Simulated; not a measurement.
C₃H₉Y: single-point calculation

System: C₃H₉Y.
Method: RHF/STO-3G.

The geometry comes from this level: PBE-D4/def2-SVP.

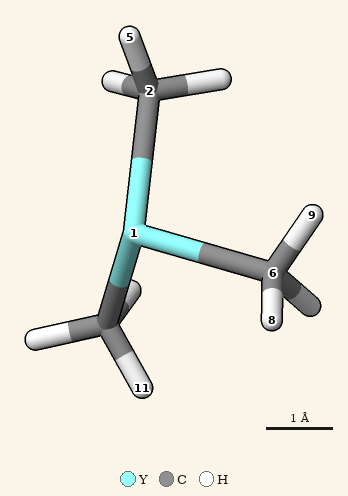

*The input geometry (stick view, seen at a tilt; atoms are numbered from 1 in the order of the input). Sticks mark near contacts.*

## The input
```yaml
crystal:
  periodic: [false, false, false]
  atoms:
    - {symbol: Y, position_ang: [-0.007119, -0.002973, -0.966904]}
    - {symbol: C, position_ang: [2.148283, -0.001769, -0.070819]}
    - {symbol: H, position_ang: [2.499585, -1.023833, 0.201475]}
    - {symbol: H, position_ang: [2.150650, 0.598210, 0.869770]}
    - {symbol: H, position_ang: [2.930293, 0.446796, -0.728636]}
    - {symbol: C, position_ang: [-1.075151, 1.864327, -0.061720]}
    - {symbol: H, position_ang: [-1.575491, 1.571067, 0.891218]}
    - {symbol: H, position_ang: [-1.869229, 2.310827, -0.706317]}
    - {symbol: H, position_ang: [-0.361991, 2.682721, 0.190900]}
    - {symbol: C, position_ang: [-1.073757, -1.863852, -0.046296]}
    - {symbol: H, position_ang: [-2.129416, -1.647988, 0.238420]}
    - {symbol: H, position_ang: [-0.545480, -2.165333, 0.888926]}
    - {symbol: H, position_ang: [-1.091177, -2.768191, -0.700018]}
basis:
  gaussian: {orbitals: STO-3G}
hamiltonian: {xc: hf}
scf: {omitted_lower_state_checks: [starts]}
output: {orbitals: {seedname: orbitals}}
```

Machine: 4 threads of Arm Neoverse V1, 23 GiB of memory available, shared host.

Command:
```bash
dft run in.yaml --threads 4 --pin off --events-out ev --progress --plain --max-ram 3916MiB
```

## Output
```
Functional definition: HF
  name "HF"
  cite "Fock, Z. Phys. 61, 126 (1930) doi:10.1007/BF01340294"
  parent pbe
  exchange = exact_x
  correlation = 0
these checks for a lower state are left out or cut short: starts
644 factors; integrals over basis functions are off by at most 8.7e-5 eV
mean field evaluation 1: about -92922.0876 eV, gradient 1.6e1 eV
mean field evaluation 2: about -92922.1834 eV, gradient 1.6e1 eV
mean field evaluation 4: about -92923.4708 eV, gradient 1.5e0 eV
mean field evaluation 8: about -92923.4866 eV, gradient 1.4e-2 eV
mean field -92923.48659047 eV, -3414.8751463982 hartree, gradient 2.1e-5 eV, S^2 0.000000; 0 other end points of the search recorded, 0 dependent functions left out
reference -92923.48659047 eV, -3414.8751463982 hartree; 33, 33 occupied and 18, 18 virtual orbitals, 644 factors
Total energy: -92923.48659047 eV, -3414.8751463982 hartree
Checks for a lower state left out: starts
```

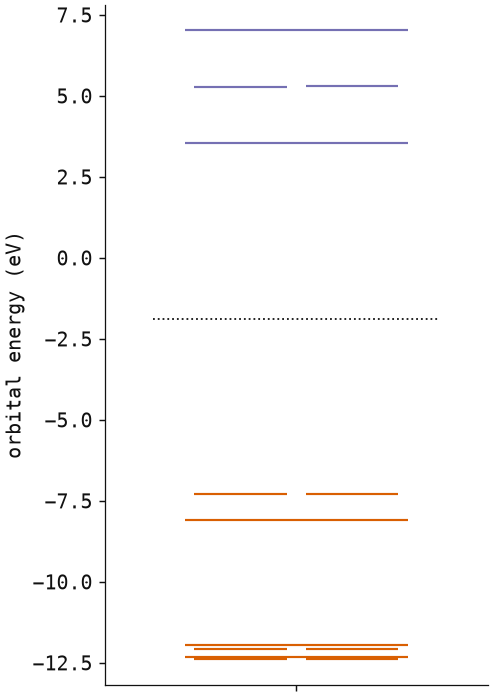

*Orbital energies near the frontier; the dotted line parts filled from empty levels, and levels within 0.02 eV of each other stand side by side.*

Highest filled −7.30 eV, lowest empty 3.55 eV, 10.85 eV apart.

## Key numbers

- outcome: converged
- total energy: −92923.4866 eV
- SCF solution under orbital rotations: stable
- HOMO: −7.30 eV
- LUMO: 3.55 eV
- peak memory: 0.12 GiB

Run time: the run behind this (13 atoms in its input) took 0.3 s on 4 threads of Arm Neoverse V1. The machine was shared, and the program was a development build.
